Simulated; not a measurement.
## CH7OSi (charge −1): geometry relaxation

System: CH7OSi, charge −1.
Method: RKS PBE-D4/def2-SVPD.

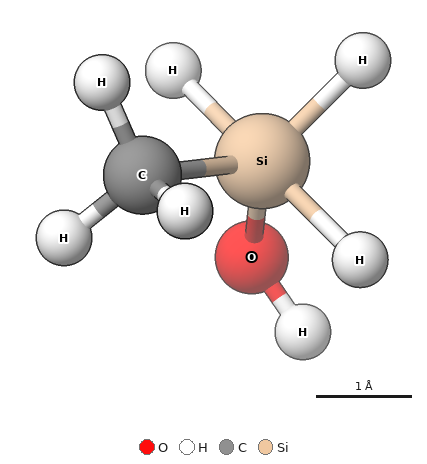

The structure as given in the input (ball-and-stick view, seen at a tilt).

## Input
```yaml
crystal:
  periodic: [false, false, false]
  atoms:
    - {symbol: O, position_ang: [-0.209600, -0.338600, -1.898500]}
    - {symbol: H, position_ang: [0.620000, -0.626000, -2.274100]}
    - {symbol: C, position_ang: [-0.135800, -0.463800, 1.228000]}
    - {symbol: Si, position_ang: [-0.023700, 0.479100, -0.436200]}
    - {symbol: H, position_ang: [-0.841200, 0.032200, 1.890900]}
    - {symbol: H, position_ang: [0.817700, -0.515700, 1.748500]}
    - {symbol: H, position_ang: [-0.488400, -1.483300, 1.086000]}
    - {symbol: H, position_ang: [-1.573600, 0.678500, -0.508400]}
    - {symbol: H, position_ang: [1.611200, 0.275400, -0.477600]}
    - {symbol: H, position_ang: [0.223500, 1.962200, -0.358700]}
basis:
  gaussian: {orbitals: def2-SVPD}
total_charge: -1
hamiltonian: {xc: pbe, dispersion: d4}
relax: {f_tol: 0.03, max_steps: 250}
```

Hardware: 4 threads of Intel Xeon, 15 GiB of memory available, shared host.

Launched with:
```bash
dft run in.yaml --threads 4 --pin off --events-out ev --progress --plain --max-ram 9574MiB
```

## Log
```
Functional definition: PBE
  name "PBE"
  cite "Perdew, Burke & Ernzerhof, Phys. Rev. Lett. 77, 3865 (1996) doi:10.1103/PhysRevLett.77.3865"
  parent pbe
  parameter kappa = 0.804
  parameter beta = 0.06672455060314922
  exchange = pbe_x(kappa = kappa, mu = beta*pi^2/3)
  correlation = pbe_c(beta = beta)
1030 factors; their error is unknown
mean field evaluation 1: about -11059.0397 eV, gradient 4.3e1 eV
mean field evaluation 2: about -11050.7504 eV, gradient 7.3e1 eV
mean field evaluation 4: about -11063.6040 eV, gradient 5.5e0 eV
mean field evaluation 8: about -11063.6724 eV, gradient 5.7e-2 eV
mean field evaluation 16: about -11063.6403 eV, gradient 2.0e-5 eV
mean field -11063.64029992 eV, -406.5812818174 hartree, gradient 2.0e-5 eV, S^2 0.000000; 0 other end points of the search recorded, 0 dependent functions left out
the calculation of the forces begins
reference -11063.64034741 eV, -406.5812835625 hartree; 18, 18 occupied and 105, 105 virtual orbitals, 1030 factors
relax step   1: F+E_penalty+E_count = -11063.83352834 eV  Δ(F+E_penalty+E_count) = +0.000e0 eV  max|allowed force component| = 1.502e0 eV/Å  Δτ_max = 0.0000 Å  (27 SCF iters, accepted)
these checks for a lower state are left out or cut short: starts, cluster_reference, orbital_swaps, neighbouring_geometries, increment
1030 factors; their error is unknown
mean field -11063.79021461 eV, -406.5867910806 hartree, gradient 2.3e-5 eV, S^2 0.000000; 0 other end points of the search recorded, 0 dependent functions left out
the calculation of the forces begins
reference -11063.79026200 eV, -406.5867928223 hartree; 18, 18 occupied and 105, 105 virtual orbitals, 1030 factors
relax step   2: F+E_penalty+E_count = -11063.98197987 eV  Δ(F+E_penalty+E_count) = -1.485e-1 eV  max|allowed force component| = 1.343e0 eV/Å  Δτ_max = 0.1797 Å  (30 SCF iters, accepted)
these checks for a lower state are left out or cut short: starts, cluster_reference, orbital_swaps, neighbouring_geometries, increment
1030 factors; their error is unknown
mean field -11063.85760420 eV, -406.5892676022 hartree, gradient 1.1e-5 eV, S^2 0.000000; 0 other end points of the search recorded, 0 dependent functions left out
the calculation of the forces begins
reference -11063.85765182 eV, -406.5892693521 hartree; 18, 18 occupied and 105, 105 virtual orbitals, 1030 factors
relax step   3: F+E_penalty+E_count = -11064.04823694 eV  Δ(F+E_penalty+E_count) = -6.626e-2 eV  max|allowed force component| = 6.047e-1 eV/Å  Δτ_max = 0.0570 Å  (31 SCF iters, accepted)
these checks for a lower state are left out or cut short: starts, cluster_reference, orbital_swaps, neighbouring_geometries, increment
1030 factors; their error is unknown
mean field evaluation 32: about -11063.7874 eV, gradient 6.8e0 eV
mean field -11063.85658201 eV, -406.5892300376 hartree, gradient 1.9e-5 eV, S^2 0.000000; 0 other end points of the search recorded, 0 dependent functions left out
the calculation of the forces begins
reference -11063.85662950 eV, -406.5892317827 hartree; 18, 18 occupied and 105, 105 virtual orbitals, 1030 factors
relax step   4: F+E_penalty+E_count = -11064.04711867 eV  Δ(F+E_penalty+E_count) = +1.118e-3 eV  max|allowed force component| = 6.604e-1 eV/Å  Δτ_max = 0.0680 Å  (29 SCF iters, rejected (line search))
these checks for a lower state are left out or cut short: starts, cluster_reference, orbital_swaps, neighbouring_geometries, increment
1030 factors; their error is unknown
mean field -11063.88117823 eV, -406.5901339320 hartree, gradient 1.1e-5 eV, S^2 0.000000; 0 other end points of the search recorded, 0 dependent functions left out
the calculation of the forces begins
reference -11063.88122580 eV, -406.5901356799 hartree; 18, 18 occupied and 105, 105 virtual orbitals, 1030 factors
relax step   5: F+E_penalty+E_count = -11064.07107350 eV  Δ(F+E_penalty+E_count) = -2.284e-2 eV  max|allowed force component| = 2.116e-1 eV/Å  Δτ_max = 0.0329 Å  (30 SCF iters, accepted)
these checks for a lower state are left out or cut short: starts, cluster_reference, orbital_swaps, neighbouring_geometries, increment
1030 factors; their error is unknown
mean field -11063.88759562 eV, -406.5903697665 hartree, gradient 1.4e-5 eV, S^2 0.000000; 0 other end points of the search recorded, 0 dependent functions left out
the calculation of the forces begins
reference -11063.88764316 eV, -406.5903715138 hartree; 18, 18 occupied and 105, 105 virtual orbitals, 1030 factors
relax step   6: F+E_penalty+E_count = -11064.07755299 eV  Δ(F+E_penalty+E_count) = -6.479e-3 eV  max|allowed force component| = 5.988e-2 eV/Å  Δτ_max = 0.0902 Å  (30 SCF iters, accepted)
these checks for a lower state are left out or cut short: starts, cluster_reference, orbital_swaps, neighbouring_geometries, increment
1030 factors; their error is unknown
mean field -11063.89030319 eV, -406.5904692679 hartree, gradient 1.1e-5 eV, S^2 0.000000; 0 other end points of the search recorded, 0 dependent functions left out
the calculation of the forces begins
reference -11063.89035071 eV, -406.5904710145 hartree; 18, 18 occupied and 105, 105 virtual orbitals, 1030 factors
relax step   7: F+E_penalty+E_count = -11064.08008842 eV  Δ(F+E_penalty+E_count) = -2.535e-3 eV  max|allowed force component| = 5.672e-2 eV/Å  Δτ_max = 0.0513 Å  (30 SCF iters, accepted)
these checks for a lower state are left out or cut short: starts, cluster_reference, orbital_swaps, neighbouring_geometries, increment
1030 factors; their error is unknown
mean field evaluation 64: about -11063.8907 eV, gradient 8.7e-4 eV
mean field -11063.89072455 eV, -406.5904847526 hartree, gradient 1.1e-5 eV, S^2 0.000000; 0 other end points of the search recorded, 0 dependent functions left out
the calculation of the forces begins
reference -11063.89077208 eV, -406.5904864993 hartree; 18, 18 occupied and 105, 105 virtual orbitals, 1030 factors
relax step   8: F+E_penalty+E_count = -11064.08035389 eV  Δ(F+E_penalty+E_count) = -2.655e-4 eV  max|allowed force component| = 5.490e-2 eV/Å  Δτ_max = 0.0094 Å  (33 SCF iters, accepted)
these checks for a lower state are left out or cut short: starts, cluster_reference, orbital_swaps, neighbouring_geometries, increment
1030 factors; their error is unknown
mean field -11063.89093295 eV, -406.5904924113 hartree, gradient 1.1e-5 eV, S^2 0.000000; 0 other end points of the search recorded, 0 dependent functions left out
the calculation of the forces begins
reference -11063.89098050 eV, -406.5904941588 hartree; 18, 18 occupied and 105, 105 virtual orbitals, 1030 factors
relax step   9: F+E_penalty+E_count = -11064.08035735 eV  Δ(F+E_penalty+E_count) = -3.458e-6 eV  max|allowed force component| = 4.086e-2 eV/Å  Δτ_max = 0.0278 Å  (31 SCF iters, accepted)
these checks for a lower state are left out or cut short: starts, cluster_reference, orbital_swaps, neighbouring_geometries, increment
1030 factors; their error is unknown
mean field -11063.89141381 eV, -406.5905100826 hartree, gradient 1.1e-5 eV, S^2 0.000000; 0 other end points of the search recorded, 0 dependent functions left out
the calculation of the forces begins
reference -11063.89146138 eV, -406.5905118307 hartree; 18, 18 occupied and 105, 105 virtual orbitals, 1030 factors
relax step  10: F+E_penalty+E_count = -11064.08082735 eV  Δ(F+E_penalty+E_count) = -4.700e-4 eV  max|allowed force component| = 1.000e-2 eV/Å  Δτ_max = 0.0101 Å  (31 SCF iters, accepted)
1030 factors; their error is unknown
mean field evaluation 96: about -11063.8914 eV, gradient 3.8e-4 eV
```

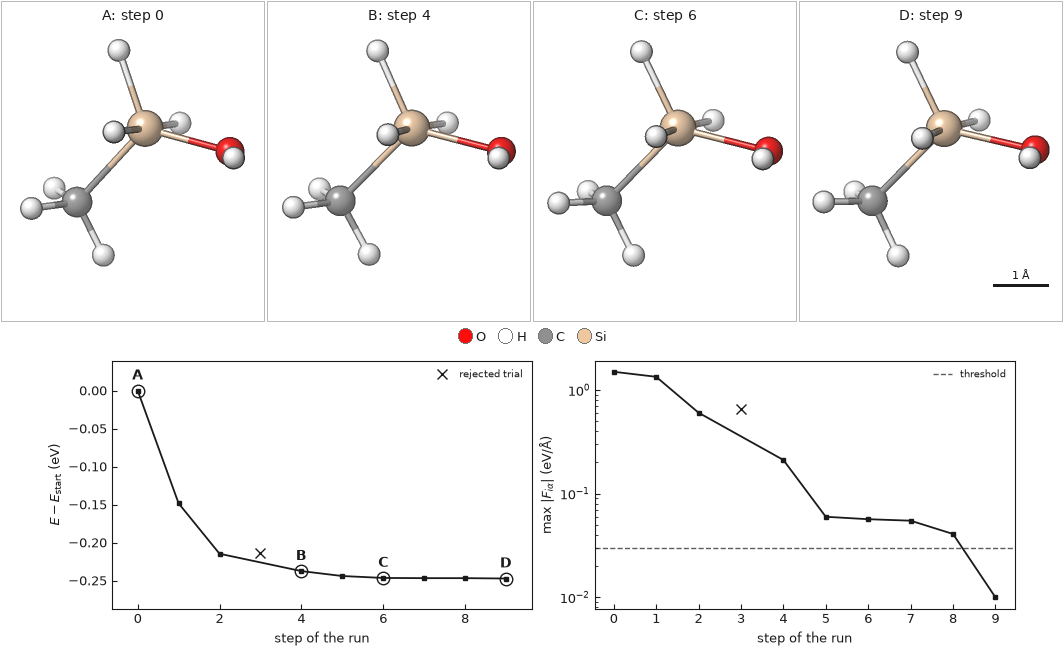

Frames of the relaxation (ball-and-stick view, seen at a tilt) above the curves, on which the letters mark them (the first geometry is step 0 here and step 1 in the log).

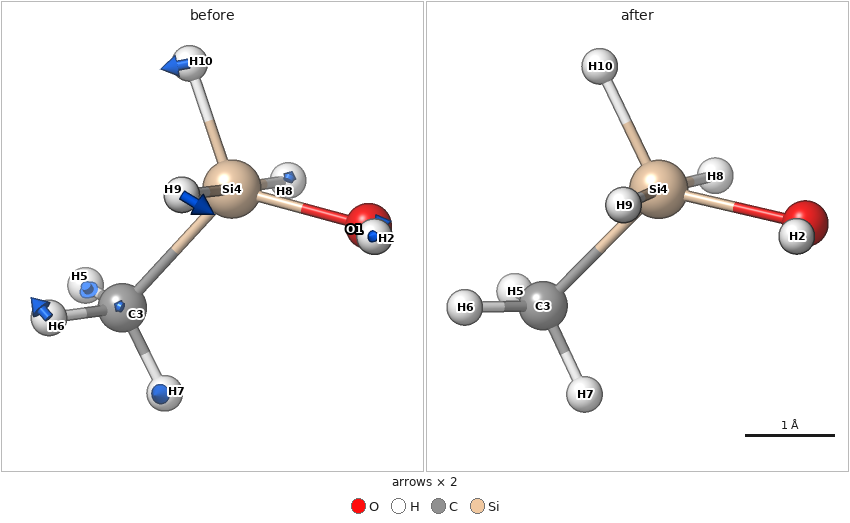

Before (left) and after (right) the relaxation, at one scale (ball-and-stick view, seen at a tilt). The blue arrows give the displacements, magnified 2 times. The energy falls by 0.247 eV in 9 geometry steps. The largest force component goes from 1.5 to 0.01 eV/Å. The line search rejected the trial step at point 3 (counted from 0) and went back. The largest move after the best rigid fit is that of H9, 0.22 Å. Largest moves by element: H 0.22 Å, O 0.14 Å, C 0.06 Å, Si 0.02 Å. Among the contacts that change: O1–Si4 1.686 → 1.791 Å, Si4–H10 1.506 → 1.549 Å, C3–Si4 1.916 → 1.946 Å, C3–H5 1.088 → 1.111 Å. Among the angles that change: H2–O1–Si4 113.0° → 103.5°, C3–Si4–H10 116.7° → 108.1°, O1–Si4–H9 91.6° → 85.1°. (Atoms are counted from 1 in the order of the input.)

```
mean field -11063.89141381 eV, -406.5905100826 hartree, gradient 1.4e-5 eV, S^2 0.000000; 1 other end points of the search recorded, 0 dependent functions left out
the calculation of the forces begins
reference -11063.89146138 eV, -406.5905118307 hartree; 18, 18 occupied and 105, 105 virtual orbitals, 1030 factors
Total energy: -11064.08087491 eV, -406.5974726497 hartree
Atom 0 at    -0.238439    -0.341302    -2.033246 Å, force    -0.006147     0.000862    -0.002199 eV/Å
Atom 1 at     0.669445    -0.621561    -2.260815 Å, force    -0.003969     0.004200     0.007485 eV/Å
Atom 2 at    -0.135051    -0.427702     1.272650 Å, force     0.003068    -0.001695     0.004417 eV/Å
Atom 3 at    -0.041051     0.473255    -0.449926 Å, force     0.007556    -0.005658    -0.010001 eV/Å
Atom 4 at    -0.957026    -0.025469     1.903417 Å, force    -0.002005    -0.000998     0.001076 eV/Å
Atom 5 at     0.825335    -0.370827     1.828476 Å, force    -0.003536     0.001306    -0.001607 eV/Å
Atom 6 at    -0.352049    -1.503707     1.095881 Å, force    -0.000842     0.000593     0.000411 eV/Å
Atom 7 at    -1.601796     0.729891    -0.535807 Å, force     0.000774    -0.002366    -0.001606 eV/Å
Atom 8 at     1.545533     0.120923    -0.624356 Å, force     0.004900     0.000995     0.001001 eV/Å
Atom 9 at     0.285198     1.966499    -0.196373 Å, force     0.000200     0.002762     0.001022 eV/Å
Dipole moment:     0.124919    -0.288120     0.251088 e Å
```

## Trajectory as extended XYZ (Å, eV, eV/Å), 10 frames, from step=1 to step=10
```
10
Properties=species:S:1:pos:R:3:forces:R:3 step=1 energy=-11063.83353
O    -0.2096   -0.3386   -1.8985   -0.9750  -0.7087  -1.5017
H     0.6200   -0.6260   -2.2741    1.0123  -0.2507  -0.2059
C    -0.1358   -0.4638    1.2280    0.1804   0.4556   0.0333
Si   -0.0237    0.4791   -0.4362    0.3737   0.3714   1.1135
H    -0.8412    0.0322    1.8909   -0.6517   0.3226   0.4741
H     0.8177   -0.5157    1.7485    0.7501  -0.0912   0.3204
H    -0.4884   -1.4833    1.0860   -0.2764  -0.6533  -0.2620
H    -1.5736    0.6785   -0.5084   -0.4991   0.1003   0.0729
H     1.6112    0.2754   -0.4776    0.0426  -0.2072  -0.3014
H     0.2235    1.9622   -0.3587    0.0431   0.6612   0.2569
10
Properties=species:S:1:pos:R:3:forces:R:3 step=2 energy=-11063.98198
O    -0.1560   -0.3395   -1.9438   -0.8623  -0.6338  -1.3433
H     0.7158   -0.6317   -2.2591    0.1692   0.1436   0.2898
C    -0.1365   -0.4376    1.2584    0.1104   0.1621   0.0901
Si   -0.0482    0.4821   -0.4395    0.4761   0.3036   0.6222
H    -0.8602    0.0446    1.9415   -0.1711   0.0715   0.0948
H     0.8420   -0.5131    1.7671    0.1610  -0.0243   0.0558
H    -0.4990   -1.4642    1.0715   -0.0733  -0.1910  -0.0554
H    -1.6260    0.6899   -0.4882    0.0153  -0.0972  -0.1340
H     1.5774    0.1767   -0.6240    0.0692   0.1657   0.2588
H     0.1907    1.9929   -0.2841    0.1053   0.0999   0.1211
10
Properties=species:S:1:pos:R:3:forces:R:3 step=3 energy=-11064.04824
O    -0.1975   -0.3453   -1.9825   -0.2531  -0.3103  -0.6047
H     0.6773   -0.6402   -2.2997    0.0479   0.1265   0.2297
C    -0.1324   -0.4286    1.2717    0.0327   0.0072   0.1082
Si   -0.0306    0.4759   -0.4422    0.2521   0.2321   0.2895
H    -0.8945    0.0393    1.9361    0.0381  -0.0288  -0.0635
H     0.8416   -0.4887    1.8051   -0.0338  -0.0032  -0.0256
H    -0.4738   -1.4672    1.0673    0.0143  -0.0020   0.0372
H    -1.6145    0.6711   -0.5058    0.0816  -0.0246  -0.0538
H     1.6057    0.1911   -0.5980   -0.2160   0.0305   0.0388
H     0.2185    1.9927   -0.2523    0.0364  -0.0274   0.0443
10
Properties=species:S:1:pos:R:3:forces:R:3 step=4 energy=-11064.04712 accepted=F
O    -0.2289   -0.4004   -1.9667   -0.4811   0.0748  -0.2819
H     0.6670   -0.6445   -2.2359    0.4580  -0.1444  -0.0829
C    -0.1330   -0.4328    1.2531    0.0808   0.1955  -0.0958
Si   -0.0217    0.5144   -0.4690   -0.1519  -0.6604   0.6370
H    -0.9259   -0.0059    1.9031   -0.0415   0.0668  -0.0133
H     0.8194   -0.4493    1.8215    0.1095   0.0361  -0.0008
H    -0.4152   -1.4897    1.0720   -0.0224  -0.0686  -0.1216
H    -1.6020    0.7234   -0.5280    0.0882   0.0773  -0.0665
H     1.5916    0.1949   -0.6588   -0.1429   0.1172   0.0265
H     0.2487    1.9899   -0.1914    0.1031   0.3057  -0.0005
10
Properties=species:S:1:pos:R:3:forces:R:3 step=5 energy=-11064.07107
O    -0.2129   -0.3644   -2.0018   -0.0942  -0.0733  -0.2116
H     0.6822   -0.6349   -2.2826    0.0350   0.0540   0.1204
C    -0.1284   -0.4279    1.2721   -0.0238   0.0063   0.0220
Si   -0.0323    0.4820   -0.4486    0.1027  -0.0428   0.1595
H    -0.8988    0.0348    1.9302    0.0457  -0.0235  -0.0419
H     0.8432   -0.4790    1.8111   -0.0343   0.0201  -0.0382
H    -0.4595   -1.4721    1.0745    0.0215   0.0247   0.0225
H    -1.6113    0.6808   -0.5235    0.0753   0.0019  -0.0241
H     1.5843    0.1914   -0.6083   -0.1363   0.0117  -0.0209
H     0.2334    1.9894   -0.2231    0.0084   0.0210   0.0122
10
Properties=species:S:1:pos:R:3:forces:R:3 step=6 energy=-11064.07755
O    -0.2315   -0.3557   -2.0179    0.0032  -0.0332   0.0599
H     0.6754   -0.6708   -2.2001    0.0065   0.0406  -0.0593
C    -0.1297   -0.4312    1.2588   -0.0402   0.0241   0.0099
Si   -0.0426    0.4907   -0.4498    0.0162   0.0031  -0.0313
H    -0.9280   -0.0137    1.9098   -0.0119  -0.0138  -0.0027
H     0.8367   -0.4208    1.8039    0.0360   0.0076   0.0035
H    -0.3882   -1.4932    1.0580   -0.0088  -0.0156   0.0158
H    -1.6055    0.7343   -0.5374    0.0015   0.0034  -0.0047
H     1.5534    0.1699   -0.6317   -0.0181  -0.0006   0.0051
H     0.2601    1.9905   -0.1937    0.0155  -0.0154   0.0038
10
Properties=species:S:1:pos:R:3:forces:R:3 step=7 energy=-11064.08009
O    -0.2364   -0.3619   -2.0167    0.0113   0.0175  -0.0001
H     0.6744   -0.6369   -2.2386    0.0004  -0.0032  -0.0106
C    -0.1347   -0.4284    1.2661    0.0333  -0.0026  -0.0046
Si   -0.0380    0.4829   -0.4493   -0.0416  -0.0567  -0.0015
H    -0.9433   -0.0166    1.9074    0.0002   0.0123   0.0023
H     0.8317   -0.3990    1.8132   -0.0081  -0.0067   0.0156
H    -0.3797   -1.4963    1.0768    0.0103   0.0000   0.0031
H    -1.6015    0.7261   -0.5337    0.0017   0.0230  -0.0131
H     1.5532    0.1516   -0.6320   -0.0077   0.0024   0.0090
H     0.2744    1.9785   -0.1933    0.0002   0.0141   0.0000
10
Properties=species:S:1:pos:R:3:forces:R:3 step=8 energy=-11064.08035
O    -0.2357   -0.3549   -2.0228    0.0054   0.0140   0.0052
H     0.6744   -0.6312   -2.2454    0.0041  -0.0022  -0.0095
C    -0.1350   -0.4280    1.2688    0.0306   0.0026  -0.0127
Si   -0.0383    0.4801   -0.4499   -0.0399  -0.0549   0.0013
H    -0.9445   -0.0163    1.9088   -0.0043   0.0142   0.0007
H     0.8306   -0.3946    1.8169   -0.0018  -0.0053   0.0136
H    -0.3769   -1.4970    1.0835    0.0080  -0.0060   0.0000
H    -1.6019    0.7232   -0.5342    0.0029   0.0200  -0.0097
H     1.5520    0.1436   -0.6306   -0.0079   0.0036   0.0107
H     0.2753    1.9752   -0.1951    0.0029   0.0140   0.0003
10
Properties=species:S:1:pos:R:3:forces:R:3 step=9 energy=-11064.08036
O    -0.2386   -0.3442   -2.0337    0.0072   0.0140   0.0031
H     0.6716   -0.6152   -2.2624    0.0037  -0.0114   0.0028
C    -0.1329   -0.4289    1.2726   -0.0244   0.0010  -0.0020
Si   -0.0437    0.4714   -0.4514    0.0247  -0.0059   0.0202
H    -0.9504   -0.0199    1.9047   -0.0078  -0.0050   0.0146
H     0.8299   -0.3767    1.8251   -0.0126   0.0058  -0.0123
H    -0.3580   -1.5040    1.0990    0.0024   0.0084  -0.0001
H    -1.6041    0.7310   -0.5405    0.0017  -0.0191   0.0114
H     1.5447    0.1222   -0.6143    0.0040  -0.0055  -0.0409
H     0.2815    1.9642   -0.1991    0.0012   0.0176   0.0032
10
Properties=species:S:1:pos:R:3:forces:R:3 step=10 energy=-11064.08083
O    -0.2384   -0.3413   -2.0332   -0.0061   0.0009  -0.0022
H     0.6694   -0.6216   -2.2608   -0.0040   0.0042   0.0075
C    -0.1351   -0.4277    1.2727    0.0031  -0.0017   0.0044
Si   -0.0411    0.4733   -0.4499    0.0076  -0.0057  -0.0100
H    -0.9570   -0.0255    1.9034   -0.0020  -0.0010   0.0011
H     0.8253   -0.3708    1.8285   -0.0035   0.0013  -0.0016
H    -0.3520   -1.5037    1.0959   -0.0008   0.0006   0.0004
H    -1.6018    0.7299   -0.5358    0.0008  -0.0024  -0.0016
H     1.5455    0.1209   -0.6244    0.0049   0.0010   0.0010
H     0.2852    1.9665   -0.1964    0.0002   0.0028   0.0010
```

## Results in brief

```json
{"quantity": "outcome", "value": "converged"}
{"quantity": "total energy", "value": "−11064.0809 eV"}
{"quantity": "mean-field energy", "value": "−11063.8915 eV"}
{"quantity": "dispersion energy", "value": "−0.1894 eV"}
{"quantity": "SCF solution under orbital rotations", "value": "stable"}
{"quantity": "largest force (length of the vector) at the end", "value": "0.014 eV/Å"}
{"quantity": "wall time", "value": "6.5 s (CPU time 22 s)"}
{"quantity": "peak memory", "value": "0.16 GiB"}
```
